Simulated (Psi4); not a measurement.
# One shape, several levels: doublet C3H3N+

We compute a comparison of 6 runs (UHF/STO-3G, UB3LYP/6-31G*, UDSD-PBEP86/6-311+G**, UHSE06/6-311+G**, UTPSSh/6-311+G**) of doublet C3H3N+. 

The results are computed with Psi4 1.11.

**What is known from experiment.**

Vinyl cyanide (C₃H₃N), free molecule: rotational constants, level spacings and dipole moment

Q: What are the rotational constants of the ground vibrational state?
A: For the main isotopologue in the gas, rotational spectroscopy gives A = 49850.69655 ± 0.00043 MHz, B = 4971.212565 ± 0.000037 MHz and C = 4513.828516 ± 0.000039 MHz, quoted from earlier work [1]. These constants include zero-point motion, whose effect is far larger than the stated uncertainties. A calculated equilibrium geometry therefore needs a vibrational correction before the comparison means anything at this precision.

Q: How do the constants change when the molecule vibrates?
A: Coupled fits to laboratory spectra, largely broadband and taken at room temperature, show shifts in both directions [1]. In the ν₁₀ state all three constants fall, to A = 49550.03 ± 0.63, B = 4965.6692 ± 0.0098 and C = 4509.6228 ± 0.0013 MHz [1]. In the combination state ν₁₁ + ν₁₅ they rise, to 49890.72 ± 0.61, 4992.6723 ± 0.0070 and 4531.6029 ± 0.0013 MHz [1]. The largest changes are in A, which is 51864.336 ± 0.036 MHz in 2ν₁₅ but 47990.329 ± 0.047 MHz in 3ν₁₁ [1]. The ν₁₄ state lies between these two, at 50344.872 ± 0.021 MHz [1].

Q: Which vibrational energies are known from the same spectra?
A: Perturbations in the rotational spectrum fix the spacings between interacting levels very closely. The ν₁₁ + ν₁₅ level lies 2.391494 ± 0.000005 cm⁻¹ above ν₁₀, and 2ν₁₁ + ν₁₅ lies 6.44502 ± 0.00003 cm⁻¹ above ν₁₀ + ν₁₁ [1]. Above 2ν₁₅, ν₁₄ follows at 18.31812 ± 0.00002 cm⁻¹ and 3ν₁₁ at 23.16415 ± 0.00003 cm⁻¹ [1]. These are differences between anharmonic levels, not fundamental frequencies. Harmonic calculations can easily err by more than the smaller gaps, and may even reverse the order of the levels.

Q: What is the dipole moment?
A: The larger component, μₐ, is 3.815 ± 0.012 D from earlier laboratory work [2]. The smaller one, μ_b, is less settled: laboratory determinations quoted from 1985 and 2011 gave 0.894 ± 0.068 D and 0.687 ± 0.008 D [2]. Relative intensities of a-type and b-type lines from the cold interstellar cloud TMC-1 give 0.80 ± 0.03 D, with μₐ held at the laboratory value [2].

Q: Which value of μ_b suits a comparison best?
A: The astronomical study finds that the previously derived μ_b cannot reproduce its b-type intensities [2]. Its own result lies between the 1985 and 2011 values, and differs from the 2011 one by more than the combined uncertainties. Until the disagreement is resolved, a calculated μ_b is better set against the range of these three values than against the one with the smallest stated error.

Sources

[1] "Laboratory Characterization and Astrophysical Detection of Vibrationally Excited States of Vinyl Cyanide in Orion-KL" (2014, arXiv:1407.4363)
[2] "CN and CCH derivatives of ethylene and ethane: Confirmation of the detection of CH$_3$CH$_2$CCH in TMC-1" (2024, arXiv:2404.07585)

The runs below aren't set against these values.

## (1) The system as given

C3H3N+: 7 atoms, total charge +1, spin state doublet. As SMILES of the parent species, `C=CC#N`. The shape is that of a PBE0-D4/def2-TZVP optimisation. That shape belongs to the parent species and isn't relaxed for this state.

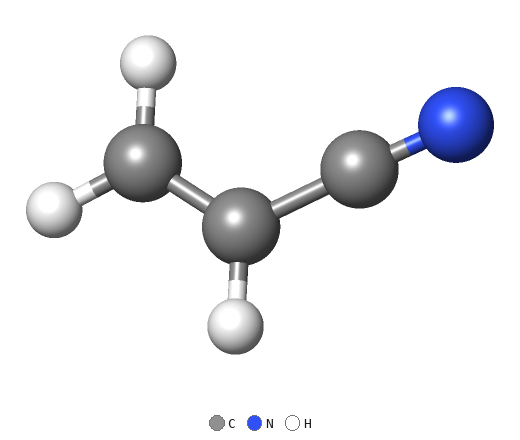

The structure, seen from a chosen angle (carbon grey, nitrogen blue, hydrogen white).

## (2) The energy at UHF/STO-3G (run 1)

Contents of input.in:

```
memory 2200 MB

molecule m {
  1 2
  C     -0.540840     0.829550    -0.350560
  C      0.371580     0.105220     0.289410
  C      0.413320    -1.315880     0.218830
  N      0.465120    -2.465750     0.175380
  H     -1.304630     0.366690    -0.963300
  H     -0.540500     1.909410    -0.272510
  H      1.135950     0.570750     0.902750
  symmetry c1
  no_reorient
  no_com
}

set basis STO-3G
set reference uhf
set puream true
set e_convergence 1e-09
set d_convergence 1e-08
set scf_type pk
set maxiter 100

energy("hf")
```

Started as:

```bash
$ psi4 input.in input.out -n 1
```

input.out:

```text
[...]
  Running in c1 symmetry.
[...]
  Nuclear repulsion =   90.529370654291583
[...]
  Multiplicity = 2
[...]
  Nalpha       = 14
  Nbeta        = 13
[...]
    Number of basis functions: 23
[...]
   @UHF iter   1:  -167.13778316435810   -2.16243e+00   2.30033e-02 ADIIS/DIIS
[...]
   @UHF iter  21:  -167.32443784306309   -6.82121e-13   6.15324e-09 DIIS
[...]
   @S^2 Observed:                9.578294232E-01
[...]
    Orbital Energies [Eh]
    ---------------------
    Alpha Occupied:
       1A    -15.713760     2A    -11.487174     3A    -11.473744
       4A    -11.375845     5A     -1.494467     6A     -1.408281
       7A     -1.143177     8A     -0.999125     9A     -0.933999
      10A     -0.835319    11A     -0.797879    12A     -0.767761
      13A     -0.720847    14A     -0.705854
    Alpha Virtual:
      15A     -0.143851    16A      0.066597    17A      0.144480
      18A      0.257853    19A      0.329632    20A      0.356103
      21A      0.539151    22A      0.590098    23A      1.048865
[...]
  @UHF Final Energy:  -167.32443784306309
   => Energetics <=
    Nuclear Repulsion Energy =             90.5293706542915828
    One-Electron Energy =                -397.0350776018149190
    Two-Electron Energy =                 139.1812691044602275
    Total Energy =                       -167.3244378430630945
  UHF NO Occupations:
  HONO-2 :   12  A 1.9627760
  HONO-1 :   13  A 1.9339569
  HONO-0 :   14  A 1.0000000
  LUNO+0 :   15  A 0.0660431
  LUNO+1 :   16  A 0.0372240
[...]
 Multipole Moments:
 ------------------------------------------------------------------------------------
     Multipole            Electronic (a.u.)      Nuclear  (a.u.)        Total (a.u.)
 ------------------------------------------------------------------------------------
 L = 1.  Multiply by 2.5417464519 to convert [e a0] to [Debye]
 Dipole X            :         -7.7035888            7.5797293           -0.1238595
 Dipole Y            :         32.5100951          -31.5585397            0.9515554
 Dipole Z            :         -3.5038620            3.4783811           -0.0254810
 Magnitude           :                                                    0.9599209
[...]
```

Wall time 1.5 s (1 thread of AMD EPYC 9R45 (Zen 5), shared host); peak memory 0.18 GiB.

## (3) Energy and gradient at UB3LYP/6-31G(d) (spherical functions) (run 2)

Contents of c3h3n.json:

```json
{
 "schema_name": "qcschema_input",
 "schema_version": 1,
 "molecule": {
  "schema_name": "qcschema_molecule",
  "schema_version": 2,
  "symbols": ["C", "C", "C", "N", "H", "H", "H"],
  "geometry": [-1.02203948, 1.56762231, -0.66246239, 0.70218443, 0.19883698, 0.54690564, 0.7810616, -2.48665281, 0.41352877, 0.87894942, -4.65959219, 0.33142017, -2.46539339, 0.69294367, -1.82037318, -1.02139697, 3.60826196, -0.51496927, 2.14663439, 1.07856119, 1.70595026],
  "molecular_charge": 1,
  "molecular_multiplicity": 2,
  "fix_symmetry": "c1"
 },
 "driver": "gradient",
 "model": {
  "method": "b3lyp",
  "basis": "6-31G*"
 },
 "keywords": {
  "reference": "uks",
  "puream": true,
  "e_convergence": 1e-09,
  "d_convergence": 1e-08,
  "scf_type": "pk",
  "dft_radial_points": 99,
  "dft_spherical_points": 590,
  "maxiter": 100,
  "scf_properties": ["QUADRUPOLE", "DIPOLE", "WIBERG_LOWDIN_INDICES"]
 }
}
```

Started as:

```bash
$ psi4 --qcschema c3h3n.json -n 1 --memory 2200MB
```

stdout:

```text
[...]
  Running in c1 symmetry.
[...]
  Nuclear repulsion =   90.529370688285738
[...]
  Multiplicity = 2
[...]
  Nalpha       = 14
  Nbeta        = 13
[...]
    Number of basis functions: 62
[...]
   @UKS iter   1:  -170.32248386909413   -1.79008e-01   7.45455e-03 DIIS/ADIIS
[...]
   @UKS iter  16:  -170.43828956212064   -7.33280e-12   8.41620e-09 DIIS
[...]
   @S^2 Observed:                7.638934348E-01
[...]
    Orbital Energies [Eh]
    ---------------------
    Alpha Occupied:
       1A    -14.639723     2A    -10.538519     3A    -10.524311
       4A    -10.510296     5A     -1.208554     6A     -1.118286
       7A     -0.935703     8A     -0.812707     9A     -0.760419
      10A     -0.679930    11A     -0.671340    12A     -0.630072
      13A     -0.610183    14A     -0.592513
    Alpha Virtual:
      15A     -0.341957    16A     -0.230023    17A     -0.162492
      18A     -0.115203    19A     -0.107606    20A     -0.082051
      21A      0.016125    22A      0.072144    23A      0.093193
      24A      0.236722    25A      0.256737    26A      0.305232
[...]
  @UKS Final Energy:  -170.43828956212064
   => Energetics <=
    Nuclear Repulsion Energy =             90.5293706882857379
    One-Electron Energy =                -400.2932333624685839
    Two-Electron Energy =                 158.6575969643502333
    DFT Exchange-Correlation Energy =     -19.3320238522880246
    Empirical Dispersion Energy =           0.0000000000000000
    VV10 Nonlocal Energy =                  0.0000000000000000
    Total Energy =                       -170.4382895621206444
  UHF NO Occupations:
  HONO-2 :   12  A 1.9996957
  HONO-1 :   13  A 1.9938285
[...]
 Multipole Moments:
 ------------------------------------------------------------------------------------
     Multipole            Electronic (a.u.)      Nuclear  (a.u.)        Total (a.u.)
 ------------------------------------------------------------------------------------
 L = 1.  Multiply by 2.5417464519 to convert [e a0] to [Debye]
 Dipole X            :          0.7531972           -1.1285732           -0.3753760
 Dipole Y            :         -2.5773932            4.5956901            2.0182970
 Dipole Z            :          0.3858399           -0.5253293           -0.1394894
 Magnitude           :                                                    2.0576412
 L = 2.  Multiply by 1.3450342976 to convert [e a0^2] to [Debye ang]
 Quadrupole XX       :        -40.8352391           28.0170503          -12.8181889
 Quadrupole XY       :         42.1234354          -43.8182675           -1.6948321
[...]
  -Total Gradient:
     Atom            X                  Y                   Z
    ------   -----------------  -----------------  -----------------
       1        0.051221642154    -0.035729795629     0.036282845072
       2       -0.053663511161     0.060673005249    -0.036344218203
       3        0.005015022777    -0.092536012716    -0.002851598838
       4       -0.003075952344     0.072535974250     0.002885722468
       5        0.003754957722     0.000490179897     0.002883539434
       6        0.000348538100    -0.004334078170    -0.000047162551
       7       -0.003602004893    -0.001098046673    -0.002810031705
[...]
```

The result, in JSON:

```text
{
 "driver": "gradient",
 "model": {
  "method": "b3lyp",
  "basis": "6-31G*"
 },
 "success": true,
 "return_result": [0.05122164215417356, -0.03572979562890704, 0.03628284507234405, -0.05366351116146634, 0.060673005249451996, -0.03634421820331658, 0.005015022776988202, -0.09253601271621481, -0.002851598837704642, -0.0030759523437055153, 0.0725359742498104, 0.0028857224683031674, 0.0037549577215630903, 0.0004901798970677745, 0.0028835394342985737, 0.0003485381001032459, -0.0043340781696822595, -4.7162550591844585e-05, -0.0036020048932261517, -0.0010980466730833721, -0.0028100317049467582],
 "properties": {
  "calcinfo_nbasis": 62,
  "calcinfo_nmo": 62,
  "calcinfo_nalpha": 14,
  "calcinfo_nbeta": 13,
  "calcinfo_natom": 7,
  "nuclear_repulsion_energy": 90.52937068828574,
  "return_energy": -170.43828956212064,
  "return_gradient": [0.05122164215417356, -0.03572979562890704, 0.03628284507234405, -0.05366351116146634, 0.060673005249451996, -0.03634421820331658, 0.005015022776988202, -0.09253601271621481, -0.002851598837704642, -0.0030759523437055153, 0.0725359742498104, 0.0028857224683031674, 0.0037549577215630903, 0.0004901798970677745, 0.0028835394342985737, 0.0003485381001032459, -0.0043340781696822595, -4.7162550591844585e-05, -0.0036020048932261517, -0.0010980466730833721, -0.0028100317049467582],
  "scf_one_electron_energy": -400.2932333624686,
  "scf_two_electron_energy": 158.65759696435023,
  "scf_xc_energy": -19.332023852288025,
  "scf_dipole_moment": [-0.37537602561981764, 2.018296973341105, -0.13948940848394853],
  "scf_total_energy": -170.43828956212064,
  "scf_total_gradient": [0.05122164215417356, -0.03572979562890704, 0.03628284507234405, -0.05366351116146634, 0.060673005249451996, -0.03634421820331658, 0.005015022776988202, -0.09253601271621481, -0.002851598837704642, -0.0030759523437055153, 0.0725359742498104, 0.0028857224683031674, 0.0037549577215630903, 0.0004901798970677745, 0.0028835394342985737, 0.0003485381001032459, -0.0043340781696822595, -4.7162550591844585e-05, -0.0036020048932261517, -0.0010980466730833721, -0.0028100317049467582],
  "scf_iterations": 16
 }
}
```

Run time: 19 s. Hardware: 1 thread of AMD EPYC 9R45 (Zen 5), shared host; peak memory 0.87 GiB.

Runs 3 to 5 aren't shown in full; the table further down has their settings and results.

## (4) The energy at UTPSSh/6-311+G(d,p) (run 6)

Contents of run.py:

```python
import psi4

psi4.set_memory('2200 MB')
psi4.set_num_threads(1)
psi4.core.set_output_file('output.dat', False)

m = psi4.geometry("""
1 2
C
C 1 1.329182
C 2 1.423464 1 122.7037
N 3 1.151856 1 153.54889 2 -179.99874
H 1 1.083081 2 121.57348 3 -0.00474
H 1 1.082677 5 117.85583 2 -179.99975
H 2 1.084973 1 121.46456 6 -0.00185
symmetry c1
""")

psi4.set_options({
    'basis': '6-311+G**',
    'reference': 'uks',
    'puream': True,
    'e_convergence': 1e-09,
    'd_convergence': 1e-08,
    'scf_type': 'pk',
    'dft_radial_points': 99,
    'dft_spherical_points': 590,
    'maxiter': 100,
})

energy_value, wavefunction = psi4.energy("tpssh", return_wfn=True)
psi4.oeprop(wavefunction, "DIPOLE", "MAYER_INDICES", "MULLIKEN_CHARGES", title="TPSSH")
print(f'total energy {energy_value:.8f} hartree = {energy_value * 27.211386:.5f} eV')
for k, v in sorted(psi4.core.scalar_variables().items()):
    print(f'{k:45s} {v:18.10f}')
```

Started as:

```bash
$ python run.py
```

output.dat:

```text
[...]
  Running in c1 symmetry.
[...]
  Nuclear repulsion =   90.529370915155468
[...]
  Multiplicity = 2
[...]
  Nalpha       = 14
  Nbeta        = 13
[...]
    Number of basis functions: 106
[...]
   @UKS iter   1:  -170.35218905153238   -2.78343e-01   5.17461e-03 DIIS/ADIIS
[...]
   @UKS iter  16:  -170.49407186157637   -1.03455e-11   3.04245e-09 DIIS
[...]
   @S^2 Observed:                7.635150177E-01
[...]
    Orbital Energies [Eh]
    ---------------------
    Alpha Occupied:
       1A    -14.546004     2A    -10.465307     3A    -10.452661
       4A    -10.427588     5A     -1.183954     6A     -1.097360
       7A     -0.916672     8A     -0.793659     9A     -0.739905
      10A     -0.661755    11A     -0.656809    12A     -0.610701
      13A     -0.593851    14A     -0.581358
    Alpha Virtual:
      15A     -0.358015    16A     -0.245667    17A     -0.184380
      18A     -0.169365    19A     -0.147489    20A     -0.136272
      21A     -0.108676    22A     -0.098419    23A     -0.081601
      24A     -0.070204    25A     -0.055725    26A     -0.053834
[...]
  @UKS Final Energy:  -170.49407186157637
   => Energetics <=
    Nuclear Repulsion Energy =             90.5293709151554680
    One-Electron Energy =                -400.4461164146163128
    Two-Electron Energy =                 161.0818312933845959
    DFT Exchange-Correlation Energy =     -21.6591576555001275
    Empirical Dispersion Energy =           0.0000000000000000
    VV10 Nonlocal Energy =                  0.0000000000000000
    Total Energy =                       -170.4940718615763728
  UHF NO Occupations:
  HONO-2 :   12  A 1.9996496
  HONO-1 :   13  A 1.9942943
[...]
 Multipole Moments:
 ------------------------------------------------------------------------------------
     Multipole            Electronic (a.u.)      Nuclear  (a.u.)        Total (a.u.)
 ------------------------------------------------------------------------------------
 L = 1.  Multiply by 2.5417464519 to convert [e a0] to [Debye]
 Dipole X            :          0.0000321           -0.0000577           -0.0000256
 Dipole Y            :         -1.6898291            3.1929174            1.5030883
 Dipole Z            :          2.0983505           -3.5320384           -1.4336879
 Magnitude           :                                                    2.0771941
[...]
  Mulliken Charges: (a.u.)
   Center  Symbol    Alpha    Beta     Spin     Total
       1     C     3.31269  2.86342  0.44928 -0.17611
       2     C     2.93380  2.65686  0.27695  0.40934
       3     C     2.97196  3.01662 -0.04466  0.01141
       4     N     3.71304  3.33213  0.38091 -0.04517
       5     H     0.35837  0.38154 -0.02317  0.26008
       6     H     0.35461  0.38021 -0.02560  0.26519
       7     H     0.35551  0.36923 -0.01371  0.27526
   Total alpha = 14.00000, Total beta = 13.00000, Total charge =  1.00000
  Mayer Bond Indices:
[...]
```

On the terminal:

```text
total energy -170.49407186 hartree = -4639.38000 eV
CURRENT ENERGY                                   -170.4940718616
CURRENT REFERENCE ENERGY                         -170.4940718616
DD SOLVATION ENERGY                                 0.0000000000
DFT FUNCTIONAL TOTAL ENERGY                      -170.4940718616
DFT TOTAL ENERGY                                 -170.4940718616
DFT VV10 ENERGY                                     0.0000000000
DFT XC ENERGY                                     -21.6591576555
GRID ELECTRONS ALPHA                               13.9999999969
GRID ELECTRONS BETA                                13.0000000039
GRID ELECTRONS TOTAL                               27.0000000009
NUCLEAR REPULSION ENERGY                           90.5293709152
ONE-ELECTRON ENERGY                              -400.4461164146
PCM POLARIZATION ENERGY                             0.0000000000
PE ENERGY                                           0.0000000000
SCF ITERATION ENERGY                             -170.4940718616
SCF ITERATIONS                                     16.0000000000
SCF TOTAL ENERGY                                 -170.4940718616
TWO-ELECTRON ENERGY                               161.0818312934
XC GRID RADIAL POINTS                              99.0000000000
XC GRID SPHERICAL POINTS                          590.0000000000
XC GRID TOTAL POINTS                           393582.0000000000
```

Run time: 82 s. Hardware: 1 thread of AMD EPYC 9R45 (Zen 5), shared host; peak memory 1 GiB.

## (5) All runs side by side

```tsv
run	level	task	integration grid	energy (Eh)	HOMO energy (eV)	LUMO energy (eV)	⟨S²⟩	wall time
1	UHF/STO-3G	energy	–	-167.324438	-18.89	-7.31	0.958	1.5 s
2	UB3LYP/6-31G* (spherical functions)	gradient	99 radial × 590 angular	-170.438290	-16.12	-13.23	0.764	19 s
3	UB3LYP/6-31G* (Cartesian functions)	gradient	99 radial × 590 angular	-170.442545	-16.12	-13.24	0.764	19 s
4	UDSD-PBEP86/6-311+G** (density fitting for correlation)	energy	99 radial × 590 angular	-170.121218	-18.58	-10.32	0.836	33 s
5	UHSE06/6-311+G**	energy	99 radial × 590 angular	-170.286015	-16.17	-13.45	0.769	52 s
6	UTPSSh/6-311+G**	energy	99 radial × 590 angular	-170.494072	-15.82	-13.52	0.764	82 s
```

## (6) What came out

```
                                 quantity          value
                      run 6: total energy  -170.49407 Eh
run 6: HOMO energy (highest over α and β)      -15.82 eV
 run 6: LUMO energy (lowest over α and β)      -13.52 eV
                              run 6: ⟨S²⟩          0.764
```

In words: Totals of different functionals can't be ranked against each other. In run 1 the basis is minimal, so the values are rough. Spin contamination of the reference: run 1 ⟨S²⟩ = 0.96. All runs together took 3.4 min, the longest 82 s.
